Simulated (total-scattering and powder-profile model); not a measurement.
# Reading a structure type from G(r)

The pair distribution function below belongs to a cubic compound of sodium and fluorine in the ratio 1 : 1. It was computed for neutrons, with data up to Q = 25 Å⁻¹. What is the structure, and how long is the edge of its cell?

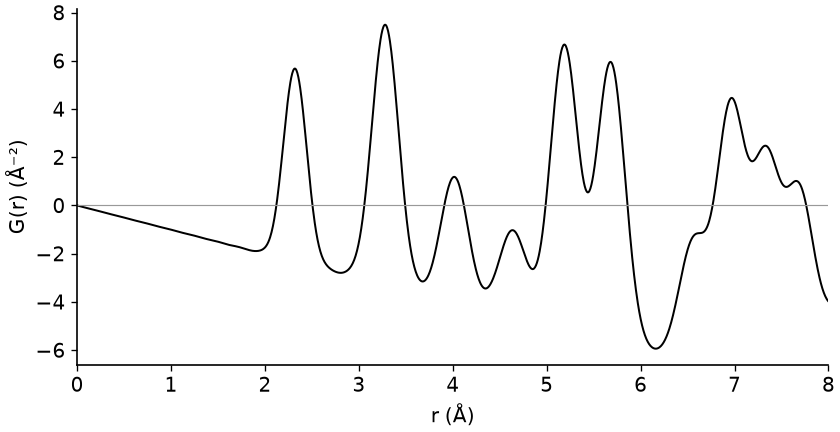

**Solution.** The first three peaks stand at 2.32 Å, 3.28 Å and 4.01 Å, in the ratio 1 : 1.41 : 1.73. For a compound AB the common cubic types give 1 : √2 : √3 (rock salt), 1 : 1.63 : 1.91 (zinc blende) and 1 : 1.15 : 1.63 (caesium chloride), so this is rock salt. The edge is a = 2r₁ = 4.64 Å; the structure of NaF used for the curve has 4.640 Å.
